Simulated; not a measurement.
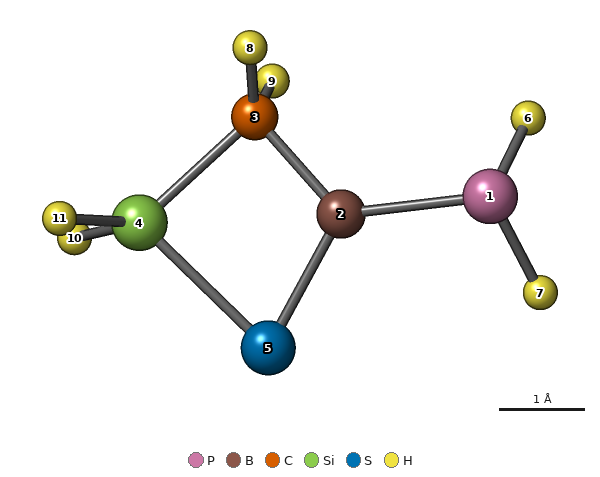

Fig. 1: The structure as given in the input (ball-and-stick view, seen at a tilt; atoms are numbered from 1 in the order of the input).

# Molecular dynamics of CH$_{6}$BPSSi (part 1 of 3)

The run: molecular dynamics of CH$_{6}$BPSSi. Method and program: RKS revPBE-d3bj/6-31G*.

The geometry comes from this level: PBE0-D4/def2-TZVP. Figures and captions count atoms from 1; the log counts them from 0 in places.

**Input**
```yaml
crystal:
  periodic: [false, false, false]
  atoms:
    - {symbol: P, position_ang: [-0.128152, 2.232317, 1.117523]}
    - {symbol: B, position_ang: [-0.029741, 0.666923, 0.041624]}
    - {symbol: C, position_ang: [0.044032, -0.835403, 0.550351]}
    - {symbol: Si, position_ang: [0.563448, -1.361433, -1.160666]}
    - {symbol: S, position_ang: [0.232280, 0.686503, -1.755024]}
    - {symbol: H, position_ang: [-1.195312, 1.826780, 1.956171]}
    - {symbol: H, position_ang: [-0.892557, 3.058476, 0.259447]}
    - {symbol: H, position_ang: [0.723002, -1.023040, 1.383974]}
    - {symbol: H, position_ang: [-0.946101, -1.207817, 0.831040]}
    - {symbol: H, position_ang: [-0.290925, -2.337678, -1.887740]}
    - {symbol: H, position_ang: [1.985427, -1.762728, -1.316201]}
basis:
  gaussian: {orbitals: "6-31G*"}
hamiltonian: {xc: {name: revPBE}, dispersion: d3bj}
md: {timestep: 1 fs, n_steps: 50, ensemble: nvt_langevin, temperature: 500, initial_velocities: maxwell_boltzmann, friction: 0.01, seed: 604}
```

Command:
```bash
dft run in.yaml --threads 4 --pin off --events-out ev --progress --plain --max-ram 10444MiB
```

**What the program printed**
```
Functional definition: revPBE
  name "revPBE"
  cite "Zhang & Yang, Phys. Rev. Lett. 80, 890 (1998) doi:10.1103/PhysRevLett.80.890"
  cite "Perdew, Burke & Ernzerhof, Phys. Rev. Lett. 77, 3865 (1996) doi:10.1103/PhysRevLett.77.3865"
  parameter kappa = 1.245
  parameter beta = 0.06672455060314922
  exchange = pbe_x(kappa = kappa, mu = beta*pi^2/3)
  correlation = pbe_c(beta = beta)
1198 factors; their error is unknown
mean field evaluation 1: about -29800.4101 eV, gradient 5.0e1 eV
mean field evaluation 2: about -29787.3228 eV, gradient 8.0e1 eV
mean field evaluation 4: about -29806.6442 eV, gradient 7.5e0 eV
mean field evaluation 8: about -29806.8172 eV, gradient 1.2e-1 eV
mean field evaluation 16: about -29806.7297 eV, gradient 3.6e-4 eV
mean field -29806.72973707 eV, -1095.3771141102 hartree, gradient 4.4e-5 eV, S^2 0.000000; 0 other end points of the search recorded, 0 dependent functions left out
the calculation of the forces begins
reference -29806.72978460 eV, -1095.3771158570 hartree; 31, 31 occupied and 68, 68 virtual orbitals, 1198 factors
md step     0: t =     0.00 fs  T =   454.5 K  F+E_penalty+E_count = -29807.52689132 eV  E_kin = 0.646300 eV  (29 SCF iters)
these checks for a lower state are left out or cut short: starts, cluster_reference, orbital_swaps, neighbouring_geometries, increment
1198 factors; their error is unknown
mean field -29806.68666907 eV, -1095.3755313905 hartree, gradient 1.2e-5 eV, S^2 0.000000; 0 other end points of the search recorded, 0 dependent functions left out
the calculation of the forces begins
reference -29806.68671668 eV, -1095.3755331400 hartree; 31, 31 occupied and 68, 68 virtual orbitals, 1198 factors
md step     1: t =     1.00 fs  T =   400.5 K  F+E_penalty+E_count = -29807.48443225 eV  E_kin = 0.569408 eV  (30 SCF iters, 3 dispersion substeps)
[... from here on the SCF iterations and repeated set-up lines of each step are left out, up to the last step ...]
md step     2: t =     2.00 fs  T =   341.8 K  F+E_penalty+E_count = -29807.41694859 eV  E_kin = 0.486034 eV  (31 SCF iters, 3 dispersion substeps)
md step     3: t =     3.00 fs  T =   298.5 K  F+E_penalty+E_count = -29807.35641140 eV  E_kin = 0.424472 eV  (31 SCF iters, 3 dispersion substeps)
md step     4: t =     4.00 fs  T =   261.3 K  F+E_penalty+E_count = -29807.31869865 eV  E_kin = 0.371480 eV  (31 SCF iters, 3 dispersion substeps)
md step     5: t =     5.00 fs  T =   260.1 K  F+E_penalty+E_count = -29807.29388105 eV  E_kin = 0.369830 eV  (31 SCF iters, 3 dispersion substeps)
md step     6: t =     6.00 fs  T =   239.1 K  F+E_penalty+E_count = -29807.26245451 eV  E_kin = 0.339955 eV  (31 SCF iters, 3 dispersion substeps)
md step     7: t =     7.00 fs  T =   217.4 K  F+E_penalty+E_count = -29807.22323646 eV  E_kin = 0.309056 eV  (31 SCF iters, 3 dispersion substeps)
md step     8: t =     8.00 fs  T =   195.2 K  F+E_penalty+E_count = -29807.18345735 eV  E_kin = 0.277600 eV  (31 SCF iters, 3 dispersion substeps)
md step     9: t =     9.00 fs  T =   171.0 K  F+E_penalty+E_count = -29807.14619057 eV  E_kin = 0.243091 eV  (31 SCF iters, 3 dispersion substeps)
md step    10: t =    10.00 fs  T =   192.8 K  F+E_penalty+E_count = -29807.10953922 eV  E_kin = 0.274116 eV  (31 SCF iters, 3 dispersion substeps)
md step    11: t =    11.00 fs  T =   149.4 K  F+E_penalty+E_count = -29807.08757801 eV  E_kin = 0.212413 eV  (31 SCF iters, 3 dispersion substeps)
md step    12: t =    12.00 fs  T =   194.9 K  F+E_penalty+E_count = -29807.11241363 eV  E_kin = 0.277112 eV  (31 SCF iters, 3 dispersion substeps)
md step    13: t =    13.00 fs  T =   251.2 K  F+E_penalty+E_count = -29807.18328678 eV  E_kin = 0.357164 eV  (31 SCF iters, 3 dispersion substeps)
md step    14: t =    14.00 fs  T =   317.6 K  F+E_penalty+E_count = -29807.27005396 eV  E_kin = 0.451605 eV  (31 SCF iters, 3 dispersion substeps)
md step    15: t =    15.00 fs  T =   324.7 K  F+E_penalty+E_count = -29807.32069112 eV  E_kin = 0.461738 eV  (31 SCF iters, 3 dispersion substeps)
md step    16: t =    16.00 fs  T =   331.2 K  F+E_penalty+E_count = -29807.32075462 eV  E_kin = 0.470857 eV  (31 SCF iters, 3 dispersion substeps)
md step    17: t =    17.00 fs  T =   326.6 K  F+E_penalty+E_count = -29807.28765750 eV  E_kin = 0.464341 eV  (31 SCF iters, 3 dispersion substeps)
md step    18: t =    18.00 fs  T =   296.8 K  F+E_penalty+E_count = -29807.24809056 eV  E_kin = 0.422055 eV  (30 SCF iters, 3 dispersion substeps)
md step    19: t =    19.00 fs  T =   306.0 K  F+E_penalty+E_count = -29807.22855490 eV  E_kin = 0.435107 eV  (31 SCF iters, 3 dispersion substeps)
md step    20: t =    20.00 fs  T =   307.4 K  F+E_penalty+E_count = -29807.24294172 eV  E_kin = 0.437126 eV  (31 SCF iters, 3 dispersion substeps)
md step    21: t =    21.00 fs  T =   317.2 K  F+E_penalty+E_count = -29807.26851905 eV  E_kin = 0.451016 eV  (31 SCF iters, 3 dispersion substeps)
md step    22: t =    22.00 fs  T =   291.4 K  F+E_penalty+E_count = -29807.26006112 eV  E_kin = 0.414400 eV  (31 SCF iters, 3 dispersion substeps)
md step    23: t =    23.00 fs  T =   267.4 K  F+E_penalty+E_count = -29807.22239318 eV  E_kin = 0.380208 eV  (31 SCF iters, 3 dispersion substeps)
md step    24: t =    24.00 fs  T =   245.1 K  F+E_penalty+E_count = -29807.18351933 eV  E_kin = 0.348518 eV  (31 SCF iters, 3 dispersion substeps)
md step    25: t =    25.00 fs  T =   213.1 K  F+E_penalty+E_count = -29807.15414686 eV  E_kin = 0.302980 eV  (31 SCF iters, 3 dispersion substeps)
md step    26: t =    26.00 fs  T =   185.4 K  F+E_penalty+E_count = -29807.13842560 eV  E_kin = 0.263615 eV  (31 SCF iters, 3 dispersion substeps)
md step    27: t =    27.00 fs  T =   188.0 K  F+E_penalty+E_count = -29807.14545825 eV  E_kin = 0.267357 eV  (31 SCF iters, 3 dispersion substeps)
md step    28: t =    28.00 fs  T =   204.2 K  F+E_penalty+E_count = -29807.18057118 eV  E_kin = 0.290413 eV  (31 SCF iters, 3 dispersion substeps)
md step    29: t =    29.00 fs  T =   256.4 K  F+E_penalty+E_count = -29807.23186862 eV  E_kin = 0.364600 eV  (31 SCF iters, 3 dispersion substeps)
md step    30: t =    30.00 fs  T =   322.1 K  F+E_penalty+E_count = -29807.28235032 eV  E_kin = 0.457920 eV  (31 SCF iters, 3 dispersion substeps)
md step    31: t =    31.00 fs  T =   333.7 K  F+E_penalty+E_count = -29807.31082565 eV  E_kin = 0.474457 eV  (31 SCF iters, 3 dispersion substeps)
md step    32: t =    32.00 fs  T =   319.7 K  F+E_penalty+E_count = -29807.30663867 eV  E_kin = 0.454543 eV  (31 SCF iters, 3 dispersion substeps)
md step    33: t =    33.00 fs  T =   321.2 K  F+E_penalty+E_count = -29807.29513417 eV  E_kin = 0.456732 eV  (31 SCF iters, 3 dispersion substeps)
md step    34: t =    34.00 fs  T =   306.2 K  F+E_penalty+E_count = -29807.29807639 eV  E_kin = 0.435323 eV  (31 SCF iters, 3 dispersion substeps)
md step    35: t =    35.00 fs  T =   292.4 K  F+E_penalty+E_count = -29807.30885924 eV  E_kin = 0.415683 eV  (31 SCF iters, 3 dispersion substeps)
md step    36: t =    36.00 fs  T =   309.9 K  F+E_penalty+E_count = -29807.31786617 eV  E_kin = 0.440634 eV  (31 SCF iters, 3 dispersion substeps)
md step    37: t =    37.00 fs  T =   310.6 K  F+E_penalty+E_count = -29807.31421546 eV  E_kin = 0.441613 eV  (31 SCF iters, 3 dispersion substeps)
md step    38: t =    38.00 fs  T =   309.0 K  F+E_penalty+E_count = -29807.29105617 eV  E_kin = 0.439354 eV  (30 SCF iters, 3 dispersion substeps)
md step    39: t =    39.00 fs  T =   273.4 K  F+E_penalty+E_count = -29807.24195824 eV  E_kin = 0.388794 eV  (31 SCF iters, 3 dispersion substeps)
md step    40: t =    40.00 fs  T =   249.3 K  F+E_penalty+E_count = -29807.17453712 eV  E_kin = 0.354474 eV  (31 SCF iters, 3 dispersion substeps)
md step    41: t =    41.00 fs  T =   188.2 K  F+E_penalty+E_count = -29807.10693934 eV  E_kin = 0.267618 eV  (31 SCF iters, 3 dispersion substeps)
md step    42: t =    42.00 fs  T =   189.9 K  F+E_penalty+E_count = -29807.06506517 eV  E_kin = 0.270059 eV  (31 SCF iters, 3 dispersion substeps)
md step    43: t =    43.00 fs  T =   207.5 K  F+E_penalty+E_count = -29807.06078074 eV  E_kin = 0.294984 eV  (31 SCF iters, 3 dispersion substeps)
md step    44: t =    44.00 fs  T =   233.7 K  F+E_penalty+E_count = -29807.08943097 eV  E_kin = 0.332327 eV  (31 SCF iters, 3 dispersion substeps)
md step    45: t =    45.00 fs  T =   252.9 K  F+E_penalty+E_count = -29807.11934531 eV  E_kin = 0.359632 eV  (31 SCF iters, 3 dispersion substeps)
md step    46: t =    46.00 fs  T =   251.4 K  F+E_penalty+E_count = -29807.12426117 eV  E_kin = 0.357385 eV  (31 SCF iters, 3 dispersion substeps)
md step    47: t =    47.00 fs  T =   259.4 K  F+E_penalty+E_count = -29807.10347136 eV  E_kin = 0.368833 eV  (31 SCF iters, 3 dispersion substeps)
md step    48: t =    48.00 fs  T =   233.5 K  F+E_penalty+E_count = -29807.07586087 eV  E_kin = 0.331984 eV  (31 SCF iters, 3 dispersion substeps)
md step    49: t =    49.00 fs  T =   230.5 K  F+E_penalty+E_count = -29807.06620124 eV  E_kin = 0.327675 eV  (31 SCF iters, 3 dispersion substeps)
these checks for a lower state are left out or cut short: starts, cluster_reference, orbital_swaps, neighbouring_geometries, increment
1198 factors; their error is unknown
mean field -29806.27851523 eV, -1095.3605320134 hartree, gradient 1.4e-5 eV, S^2 0.000000; 0 other end points of the search recorded, 0 dependent functions left out
the calculation of the forces begins
reference -29806.27856394 eV, -1095.3605338037 hartree; 31, 31 occupied and 68, 68 virtual orbitals, 1198 factors
1198 factors; their error is unknown
mean field evaluation 416: about -29806.1694 eV, gradient 8.0e0 eV
mean field -29806.27851523 eV, -1095.3605320134 hartree, gradient 1.5e-5 eV, S^2 0.000000; 1 other end points of the search recorded, 0 dependent functions left out
the calculation of the forces begins
reference -29806.27856394 eV, -1095.3605338037 hartree; 31, 31 occupied and 68, 68 virtual orbitals, 1198 factors
md step    50: t =    50.00 fs  T =   238.1 K  F+E_penalty+E_count = -29807.08495461 eV  E_kin = 0.338530 eV  (30 SCF iters, 3 dispersion substeps)
```

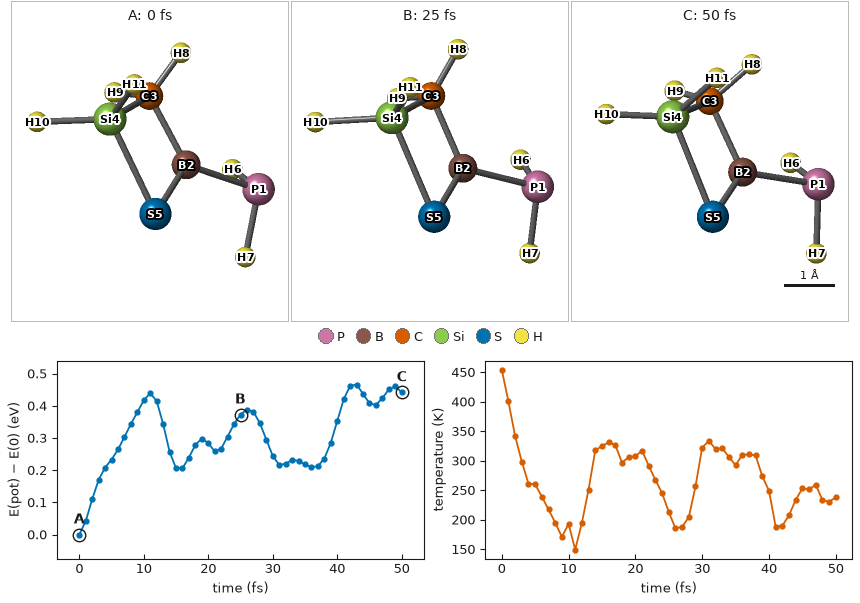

Fig. 2: Frames of the molecular dynamics (ball-and-stick, seen at a tilt) above the curves, on which the letters mark them. The trajectory kept here has 51 frames over 50 fs. The temperature starts at 455 K, ranges from 149 to 455 K and averages 257 K over the second half. The potential energy ends 0.442 eV above its first value. After an unweighted best fit of the last frame on the first, the root-mean-square displacement is 0.22 Å.

```
Total energy: -29807.08500333 eV, -1095.3901699044 hartree
Atom 0 at    -0.070627     2.132886     1.193016 Å, force     0.553327     0.731871    -0.613897 eV/Å
Atom 1 at    -0.154400     0.706677    -0.080673 Å, force    -0.803006     0.102103     2.312072 eV/Å
Atom 2 at    -0.184850    -0.745100     0.594651 Å, force     0.653097    -0.513422     0.185101 eV/Å
Atom 3 at     0.474662    -1.386482    -1.094308 Å, force     2.041409     1.833431     2.128448 eV/Å
Atom 4 at     0.123134     0.674814    -1.800106 Å, force     0.322015    -0.198680    -1.819235 eV/Å
Atom 5 at    -1.123535     1.709907     2.009975 Å, force    -0.591544    -0.181416     0.364371 eV/Å
Atom 6 at    -0.770230     3.188424     0.515454 Å, force     0.035873    -0.028340     0.092865 eV/Å
Atom 7 at     0.568197    -0.720372     1.451202 Å, force    -0.665302    -0.488755    -0.772102 eV/Å
Atom 8 at    -1.139407    -1.187376     0.960672 Å, force     0.243372     0.427242    -0.195287 eV/Å
Atom 9 at    -0.101220    -2.383970    -1.884103 Å, force    -0.963101    -1.643194    -1.226189 eV/Å
Atom 10 at     2.006753    -1.593625    -0.893306 Å, force    -0.826140    -0.040839    -0.456147 eV/Å
Dipole moment:    -0.216928    -0.420925     0.039972 e Å
```

**Trajectory as extended XYZ (Å, eV, eV/Å), 51 frames, from step=0 to step=50**
```
11
Properties=species:S:1:pos:R:3:forces:R:3 step=0 time_fs=0.0 energy=-29807.52689 temperature=454.5
P    -0.1282    2.2323    1.1175    0.4045   0.1455   0.1876
B    -0.0297    0.6669    0.0416   -0.0702   0.0925   0.1454
C     0.0440   -0.8354    0.5504   -0.0413  -0.0367   0.2325
Si    0.5634   -1.3614   -1.1607    0.1123  -0.3062  -0.1582
S     0.2323    0.6865   -1.7550    0.0051   0.4310  -0.6323
H    -1.1953    1.8268    1.9562   -0.2517  -0.0752   0.1997
H    -0.8926    3.0585    0.2594   -0.1772   0.1998  -0.1795
H     0.7230   -1.0230    1.3840    0.2341  -0.0659   0.2854
H    -0.9461   -1.2078    0.8310   -0.3222  -0.1220   0.1021
H    -0.2909   -2.3377   -1.8877   -0.1543  -0.1880  -0.1487
H     1.9854   -1.7627   -1.3162    0.2609  -0.0749  -0.0339
11
Properties=species:S:1:pos:R:3:forces:R:3 step=1 time_fs=1.0 energy=-29807.48443 temperature=400.5
P    -0.1274    2.2331    1.1182    0.4842  -0.1933   0.3839
B    -0.0325    0.6622    0.0377   -0.1460   0.2645   0.1583
C     0.0438   -0.8378    0.5529   -0.0630   0.1085   0.0431
Si    0.5598   -1.3591   -1.1584    1.0062   0.1053   0.2017
S     0.2341    0.6868   -1.7593   -0.0121   0.3831  -0.6119
H    -1.1831    1.7858    1.9632   -0.1809   0.0806   0.0738
H    -0.8703    3.0868    0.2799   -0.3300   0.2274  -0.2508
H     0.6998   -0.9943    1.4028    0.4104  -0.1649   0.4026
H    -0.9348   -1.2433    0.8074   -0.5125  -0.0978   0.1730
H    -0.2750   -2.3166   -1.8472   -0.6573  -0.7230  -0.5550
H     1.9946   -1.7715   -1.3211    0.0010   0.0095  -0.0186
11
Properties=species:S:1:pos:R:3:forces:R:3 step=2 time_fs=2.0 energy=-29807.41695 temperature=341.8
P    -0.1266    2.2338    1.1191    0.4450  -0.4206   0.4894
B    -0.0353    0.6576    0.0344   -0.2240   0.4234   0.1602
C     0.0440   -0.8400    0.5550   -0.0165   0.1614   0.1536
Si    0.5564   -1.3564   -1.1557    1.7232   0.4287   0.4597
S     0.2353    0.6874   -1.7633   -0.0273   0.3321  -0.5906
H    -1.1726    1.7475    1.9714   -0.0896   0.2442  -0.0661
H    -0.8536    3.1179    0.2961   -0.3793   0.1478  -0.2161
H     0.6829   -0.9671    1.4270    0.3656  -0.2160   0.2653
H    -0.9261   -1.2788    0.7838   -0.5596  -0.0306   0.2209
H    -0.2672   -2.3043   -1.8117   -1.0564  -1.1445  -0.8574
H     2.0001   -1.7805   -1.3219   -0.1812   0.0741  -0.0191
11
Properties=species:S:1:pos:R:3:forces:R:3 step=3 time_fs=3.0 energy=-29807.35641 temperature=298.5
P    -0.1258    2.2345    1.1208    0.3234  -0.5221   0.4904
B    -0.0380    0.6528    0.0316   -0.3032   0.5795   0.1575
C     0.0439   -0.8419    0.5571    0.0896   0.1629   0.4684
Si    0.5533   -1.3537   -1.1527    2.1338   0.5409   0.5492
S     0.2361    0.6884   -1.7669   -0.0352   0.2726  -0.5698
H    -1.1641    1.7131    1.9778   -0.0080   0.3933  -0.1850
H    -0.8435    3.1517    0.3101   -0.3327  -0.0347  -0.0982
H     0.6719   -0.9411    1.4537    0.1794  -0.2503  -0.0555
H    -0.9186   -1.3129    0.7630   -0.5236   0.0638   0.2605
H    -0.2700   -2.3026   -1.7826   -1.2439  -1.3265  -0.9801
H     2.0004   -1.7919   -1.3177   -0.2797   0.1206  -0.0374
11
Properties=species:S:1:pos:R:3:forces:R:3 step=4 time_fs=4.0 energy=-29807.31870 temperature=261.3
P    -0.1249    2.2352    1.1224    0.1721  -0.5408   0.4480
B    -0.0404    0.6487    0.0294   -0.3773   0.7066   0.1357
C     0.0440   -0.8433    0.5592    0.1438   0.1005   0.8912
Si    0.5506   -1.3509   -1.1504    2.1482   0.3611   0.4475
S     0.2364    0.6891   -1.7706   -0.0405   0.2170  -0.5407
H    -1.1577    1.6814    1.9796    0.0574   0.5184  -0.2674
H    -0.8409    3.1839    0.3241   -0.2404  -0.2552   0.0354
H     0.6662   -0.9170    1.4811   -0.0730  -0.2877  -0.4756
H    -0.9129   -1.3475    0.7458   -0.3650   0.2209   0.2819
H    -0.2813   -2.3135   -1.7648   -1.1534  -1.1864  -0.8855
H     1.9934   -1.8052   -1.3111   -0.2721   0.1455  -0.0704
11
Properties=species:S:1:pos:R:3:forces:R:3 step=5 time_fs=5.0 energy=-29807.29388 temperature=260.1
P    -0.1240    2.2359    1.1234    0.0399  -0.5302   0.4064
B    -0.0425    0.6457    0.0268   -0.4557   0.7821   0.1170
C     0.0437   -0.8447    0.5618    0.1100   0.0305   1.1998
Si    0.5487   -1.3481   -1.1481    1.8232  -0.0822   0.1786
S     0.2363    0.6895   -1.7746   -0.0436   0.1636  -0.5127
H    -1.1512    1.6539    1.9793    0.1043   0.6153  -0.3182
H    -0.8439    3.2114    0.3391   -0.1470  -0.4535   0.1399
H     0.6652   -0.8933    1.5022   -0.2847  -0.3508  -0.8045
H    -0.9078   -1.3840    0.7299   -0.1447   0.4223   0.3122
H    -0.2986   -2.3387   -1.7573   -0.8143  -0.7514  -0.6130
H     1.9815   -1.8186   -1.3055   -0.1875   0.1541  -0.1055
11
Properties=species:S:1:pos:R:3:forces:R:3 step=6 time_fs=6.0 energy=-29807.26246 temperature=239.1
P    -0.1230    2.2363    1.1245   -0.0292  -0.5325   0.3809
B    -0.0445    0.6437    0.0237   -0.5281   0.8288   0.1138
C     0.0431   -0.8456    0.5653    0.0266   0.0007   1.3133
Si    0.5471   -1.3450   -1.1448    1.3208  -0.6097  -0.1493
S     0.2360    0.6902   -1.7786   -0.0433   0.1136  -0.4871
H    -1.1428    1.6313    1.9786    0.1199   0.6796  -0.3333
H    -0.8487    3.2335    0.3579   -0.0849  -0.5902   0.1901
H     0.6630   -0.8715    1.5153   -0.3815  -0.4226  -0.9513
H    -0.9019   -1.4160    0.7168    0.0232   0.5993   0.3493
H    -0.3240   -2.3692   -1.7546   -0.3769  -0.2055  -0.2874
H     1.9660   -1.8301   -1.3030   -0.0465   0.1386  -0.1389
```

Run time: the run behind this (11 atoms in its input) took 45 s (wall time) on 4 threads of Intel Xeon Platinum 8375C. The host was shared, and the program was a development build.
